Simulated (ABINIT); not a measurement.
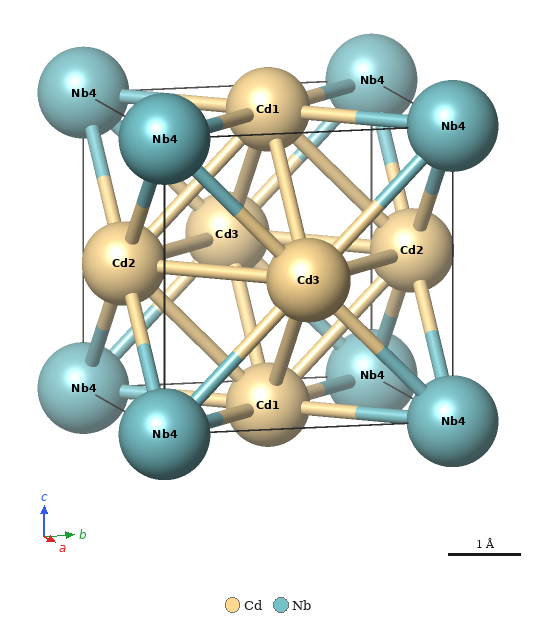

Fig. 1: The structure (ball-and-stick view of the cell of the calculation, seen slightly off an axis; atoms are numbered from 1 in the order of the input). An atom can appear more than once, as a periodic image. Near neighbours in the periodic cell (some may lie outside the picture): Cd has 8 Cd at 2.98 Å and 4 Nb at 2.98 Å; Nb has 12 Cd at 2.98 Å.

**Run report: NbCd$_{3}$, positron calculation (part 1 of 2)**

NbCd$_{3}$ (4 atoms in the cell), computed with Kohn-Sham DFT of a periodic cell, PBE, JTH PAW PBE v2.0, no spin polarisation (ABINIT 10.8.3).

The structure derives from an entry of the Crystallography Open Database.

**The input**
```
ndtset 2

pp_dirpath "./"
pseudos "Cd.GGA_PBE-JTH.xml, Nb.GGA_PBE-JTH.xml"

acell 3*1.0
rprim
     7.9651956153     0.0000000000     0.0000000000
     0.0000000000     7.9651956153     0.0000000000
     0.0000000000     0.0000000000     7.9651956153
ntypat 2
znucl 48 41
natom 4
typat 1 1 1 2
xred
            1/2            1/2            0.0
            1/2            0.0            1/2
            0.0            1/2            1/2
            0.0            0.0            0.0

ecut 435.382180 eV
pawecutdg 32.0

ixc 11

nstep 80

iomode 3
prteig 0
prtebands 0
prtwf 0

kptopt1 1
ngkpt1 4 4 4
nshiftk1 1
shiftk1 0.0 0.0 0.0
nband1 30
occopt1 3
tsmear1 0.1 eV
tolvrs1 1.0e-10
prtden1 1

positron2 1
ixcpositron2 11
getden2 1
kptopt2 0
nkpt2 1
kpt2 0.0 0.0 0.0
nband2 1
occopt2 2
occ2 1.0
posocc2 1.0
toldfe2 1.0e-7
nline2 10
nnsclo2 2
optforces2 0
optstress2 0
prtden2 0
```

Machine: 1 thread of Arm Neoverse V1, 24 GiB of memory available, shared host.

Launched with:
```bash
abinit run.abi > log 2>&1
```

**Log**
```
.Version 10.8.3 of ABINIT
 DATASET    1 : space group Pm -3 m (#221); Bravais cP (primitive cubic)
================================================================================
 Values of the parameters that define the memory need for DATASET  1.
     intxc =       0    ionmov =       0      iscf =      17    lmnmax =      18
     lnmax =       6     mgfft =      30  mpssoang =       3    mqgrid =    3001
     natom =       4  nloc_mem =       2    nspden =       1   nspinor =       1
    nsppol =       1      nsym =      48    n1xccc =       1    ntypat =       2
    occopt =       3   xclevel =       2
       mpw =        1556          nfft =       27000          nkpt =          10
 PAW method is used; the additional fine FFT grid is defined by:
   mgfftf=        45    nfftf =     91125
================================================================================
================================================================================

 DATASET    2 : space group Pm -3 m (#221); Bravais cP (primitive cubic)
================================================================================
 Values of the parameters that define the memory need for DATASET  2.
     intxc =       0    ionmov =       0      iscf =      17    lmnmax =      18
     lnmax =       6     mgfft =      30  mpssoang =       3    mqgrid =    3001
     natom =       4  nloc_mem =       2    nspden =       1   nspinor =       1
    nsppol =       1      nsym =      48    n1xccc =       1    ntypat =       2
    occopt =       2   xclevel =       2
       mpw =         776          nfft =       27000          nkpt =           1
 PAW method is used; the additional fine FFT grid is defined by:
   mgfftf=        45    nfftf =     91125
================================================================================
================================================================================

--------------------------------------------------------------------------------
------------- Echo of variables that govern the present computation ------------
--------------------------------------------------------------------------------
 -outvars: echo values of preprocessed input variables --------
            acell      1.0000000000E+00  1.0000000000E+00  1.0000000000E+00 Bohr
              amu      1.12411000E+02  9.29063800E+01
             ecut      1.60000000E+01 Hartree
           getden1          0
           getden2          1
              ixc          11
      ixcpositron1          1
      ixcpositron2         11
           jdtset        1    2
           kptopt1          1
           kptopt2          0
         kptrlatt        4    0    0      0    4    0      0    0    4
          kptrlen1     3.18607825E+01
          kptrlen2     3.00000000E+01
            natom           4
            nband1         30
            nband2          1
           ndtset           2
            ngfft          30      30      30
          ngfftdg          45      45      45
             nkpt1         10
             nkpt2          1
            nline1          4
            nline2         10
           nnsclo1          0
           nnsclo2          2
            nstep          80
             nsym          48
           ntypat           2
           occopt1          3
           occopt2          2
        optforces1          2
        optforces2          0
        optstress1          1
        optstress2          0
        pawecutdg      3.20000000E+01 Hartree
         positron1          0
         positron2          1
           prtden1          1
           prtden2          0
        prtebands           0
           prteig           0
            prtwf           0
            rprim      7.9651956153E+00  0.0000000000E+00  0.0000000000E+00
                       0.0000000000E+00  7.9651956153E+00  0.0000000000E+00
                       0.0000000000E+00  0.0000000000E+00  7.9651956153E+00
           shiftk1     0.00000000E+00  0.00000000E+00  0.00000000E+00
           shiftk2     5.00000000E-01  5.00000000E-01  5.00000000E-01
          spgroup         221
           toldfe1     0.00000000E+00 Hartree
           toldfe2     1.00000000E-07 Hartree
           tolvrs1     1.00000000E-10
           tolvrs2     0.00000000E+00
           tsmear1     3.67493222E-03 Hartree
           tsmear2     1.00000000E-02 Hartree
            typat      1  1  1  2
           useylm           1
           xangst      2.1074999986E+00  2.1074999986E+00  0.0000000000E+00
                       2.1074999986E+00  0.0000000000E+00  2.1074999986E+00
                       0.0000000000E+00  2.1074999986E+00  2.1074999986E+00
                       0.0000000000E+00  0.0000000000E+00  0.0000000000E+00
            xcart      3.9825978076E+00  3.9825978076E+00  0.0000000000E+00
                       3.9825978076E+00  0.0000000000E+00  3.9825978076E+00
                       0.0000000000E+00  3.9825978076E+00  3.9825978076E+00
                       0.0000000000E+00  0.0000000000E+00  0.0000000000E+00
             xred      5.0000000000E-01  5.0000000000E-01  0.0000000000E+00
                       5.0000000000E-01  0.0000000000E+00  5.0000000000E-01
                       0.0000000000E+00  5.0000000000E-01  5.0000000000E-01
                       0.0000000000E+00  0.0000000000E+00  0.0000000000E+00
            znucl       48.00000   41.00000

================================================================================

 chkinp: Checking input parameters for consistency, jdtset=   1.

 chkinp: Checking input parameters for consistency, jdtset=   2.

================================================================================
== DATASET  1 ==================================================================

--- !DatasetInfo
iteration_state: {dtset: 1, }
dimensions: {natom: 4, nkpt: 10, mband: 30, nsppol: 1, nspinor: 1, nspden: 1, mpw: 1556, }
cutoff_energies: {ecut:  16.0, pawecutdg:  32.0, }
electrons: {nelect:   4.90000000E+01, charge:   0.00000000E+00, occopt:   3.00000000E+00, tsmear:   3.67493222E-03, }
meta: {optdriver: 0, ionmov: 0, optcell: 0, iscf: 17, paral_kgb: 0, }
...

 Exchange-correlation functional for the present dataset will be:
  GGA: Perdew-Burke-Ernzerhof functional - ixc=11
  J.P.Perdew, K.Burke, M.Ernzerhof, PRL 77, 3865 (1996)

 Real(R)+Recip(G) space primitive vectors, cartesian coordinates (Bohr,Bohr^-1):
 R(1)=  7.9651956  0.0000000  0.0000000  G(1)=  0.1255462  0.0000000  0.0000000
 R(2)=  0.0000000  7.9651956  0.0000000  G(2)=  0.0000000  0.1255462  0.0000000
 R(3)=  0.0000000  0.0000000  7.9651956  G(3)=  0.0000000  0.0000000  0.1255462
 Unit cell volume ucvol=  5.0534659E+02 bohr^3
 Angles (23,13,12)=  9.00000000E+01  9.00000000E+01  9.00000000E+01 degrees

 Coarse grid specifications (used for wave-functions):

 getcut: wavevector=  0.0000  0.0000  0.0000  ngfft=  30  30  30
         ecut(hartree)=     16.000   => boxcut(ratio)=   2.09170

 Fine grid specifications (used for densities):

 getcut: wavevector=  0.0000  0.0000  0.0000  ngfft=  45  45  45
         ecut(hartree)=     32.000   => boxcut(ratio)=   2.16928

--- Pseudopotential description ------------------------------------------------
- pspini: atom type   1  psp file is ./Cd.GGA_PBE-JTH.xml
 Pseudopotential format is: paw10
 basis_size (lnmax)=  6 (lmn_size= 18), orbitals=   0   0   1   1   2   2
 Spheres core radius: rc_sph= 2.50233826
 Shapefunction is BESSEL type: shapef(r,l)=aa(1,l)*jl(q(1,l)*r)+aa(2,l)*jl(q(2,l)*r)
 Radius for shape functions =  2.31074885
 Compensation charge density is not taken into account in XC energy/potential

- pspini: atom type   2  psp file is ./Nb.GGA_PBE-JTH.xml
 Pseudopotential format is: paw10
 basis_size (lnmax)=  6 (lmn_size= 18), orbitals=   0   0   1   1   2   2
 Spheres core radius: rc_sph= 2.22094190
 Shapefunction is BESSEL type: shapef(r,l)=aa(1,l)*jl(q(1,l)*r)+aa(2,l)*jl(q(2,l)*r)
 Radius for shape functions =  1.90969629
 Compensation charge density is not taken into account in XC energy/potential

   4.56490930E+03                                ecore*ucvol(ha*bohr**3)
--------------------------------------------------------------------------------

================================================================================

--- !BeginCycle
iteration_state: {dtset: 1, }
solver: {iscf: 17, nstep: 80, nline: 4, wfoptalg: 10, }
tolerances: {tolvrs: 1.00E-10, }
...

     iter   Etot(hartree)      deltaE(h)  residm     nres2
 ETOT  1  -199.74578122530    -1.997E+02 2.311E-01 8.372E+00
 ETOT  2  -200.15764564507    -4.119E-01 4.195E-02 1.613E+00
 ETOT  3  -200.15279454750     4.851E-03 3.528E-02 2.245E-01
 ETOT  4  -200.15441533866    -1.621E-03 3.427E-02 5.960E-02
 ETOT  5  -200.15578680909    -1.371E-03 1.726E-02 7.714E-02
 ETOT  6  -200.15777881443    -1.992E-03 1.524E-01 1.192E-02
 ETOT  7  -200.15892765883    -1.149E-03 2.313E-01 4.897E-03
 ETOT  8  -200.15922525935    -2.976E-04 7.086E-03 5.494E-03
 ETOT  9  -200.15954538018    -3.201E-04 3.950E-02 1.394E-04
 ETOT 10  -200.15963250658    -8.713E-05 2.830E-03 1.040E-03
 ETOT 11  -200.15966772500    -3.522E-05 4.540E-03 1.349E-04
 ETOT 12  -200.15969154340    -2.382E-05 7.468E-04 1.354E-04
 ETOT 13  -200.15970110761    -9.564E-06 9.568E-04 7.689E-06
 ETOT 14  -200.15970635627    -5.249E-06 2.480E-04 6.654E-06
 ETOT 15  -200.15970890497    -2.549E-06 2.701E-04 2.305E-05
 ETOT 16  -200.15971025063    -1.346E-06 1.066E-04 4.214E-06
 ETOT 17  -200.15971096095    -7.103E-07 1.277E-04 1.361E-05
 ETOT 18  -200.15971143288    -4.719E-07 5.268E-05 1.002E-05
 ETOT 19  -200.15971156890    -1.360E-07 6.318E-05 1.567E-06
 ETOT 20  -200.15971170450    -1.356E-07 2.686E-05 4.160E-07
 ETOT 21  -200.15971176842    -6.392E-08 3.207E-05 5.792E-07
 ETOT 22  -200.15971179049    -2.207E-08 1.374E-05 1.376E-06
 ETOT 23  -200.15971184620    -5.572E-08 1.665E-05 7.496E-06
 ETOT 24  -200.15971183403     1.217E-08 7.134E-06 1.257E-06
 ETOT 25  -200.15971183158     2.449E-09 8.504E-06 8.457E-08
 ETOT 26  -200.15971183550    -3.920E-09 3.716E-06 1.578E-07
 ETOT 27  -200.15971183763    -2.128E-09 4.406E-06 3.158E-07
 ETOT 28  -200.15971183819    -5.551E-10 1.948E-06 4.851E-08
 ETOT 29  -200.15971183874    -5.560E-10 2.284E-06 1.280E-08
 ETOT 30  -200.15971183901    -2.667E-10 1.022E-06 1.027E-09
 ETOT 31  -200.15971183938    -3.756E-10 1.191E-06 2.983E-10
 ETOT 32  -200.15971183948    -9.905E-11 5.364E-07 5.810E-11

 At SCF step   32       nres2   =  5.81E-11 < tolvrs=  1.00E-10 =>converged.

 Cartesian components of stress tensor (hartree/bohr^3)
  sigma(1 1)= -2.20335201E-04  sigma(3 2)=  0.00000000E+00
  sigma(2 2)= -2.20335201E-04  sigma(3 1)=  0.00000000E+00
  sigma(3 3)= -2.20335201E-04  sigma(2 1)=  0.00000000E+00

--- !ResultsGS
iteration_state: {dtset: 1, }
comment   : Summary of ground state results
lattice_vectors:
- [  7.9651956,   0.0000000,   0.0000000, ]
- [  0.0000000,   7.9651956,   0.0000000, ]
- [  0.0000000,   0.0000000,   7.9651956, ]
lattice_lengths: [   7.96520,    7.96520,    7.96520, ]
lattice_angles: [ 90.000,  90.000,  90.000, ] # degrees, (23, 13, 12)
lattice_volume:   5.0534659E+02
convergence: {deltae: -9.905E-11, res2:  5.810E-11, residm:  5.364E-07, diffor: null, }
etotal    :  -2.00159712E+02
entropy   :   0.00000000E+00
fermie    :   3.67218282E-01
cartesian_stress_tensor: # hartree/bohr^3
- [ -2.20335201E-04,   0.00000000E+00,   0.00000000E+00, ]
- [  0.00000000E+00,  -2.20335201E-04,   0.00000000E+00, ]
- [  0.00000000E+00,   0.00000000E+00,  -2.20335201E-04, ]
pressure_GPa:   6.4825E+00
xred      :
- [  5.0000E-01,   5.0000E-01,   0.0000E+00, Cd]
- [  5.0000E-01,   0.0000E+00,   5.0000E-01, Cd]
- [  0.0000E+00,   5.0000E-01,   5.0000E-01, Cd]
- [  0.0000E+00,   0.0000E+00,   0.0000E+00, Nb]
cartesian_forces: # hartree/bohr
- [ -0.00000000E+00,  -0.00000000E+00,  -0.00000000E+00, ]
- [ -0.00000000E+00,  -0.00000000E+00,  -0.00000000E+00, ]
- [ -0.00000000E+00,  -0.00000000E+00,  -0.00000000E+00, ]
- [ -0.00000000E+00,  -0.00000000E+00,  -0.00000000E+00, ]
force_length_stats: {min:   0.00000000E+00, max:   0.00000000E+00, mean:   0.00000000E+00, }
...

 Integrated electronic density in atomic spheres:
 ------------------------------------------------
 Atom  Sphere_radius  Integrated_density
    1        2.50234         10.61751629
    2        2.50234         10.61751629
    3        2.50234         10.61751629
    4        2.22094         10.09658643

================================================================================
```

The ABINIT run behind this (4 atoms in its input) took 45 s of wall time on one thread of Arm Neoverse V1. The machine was shared with other jobs, which can slow a run.
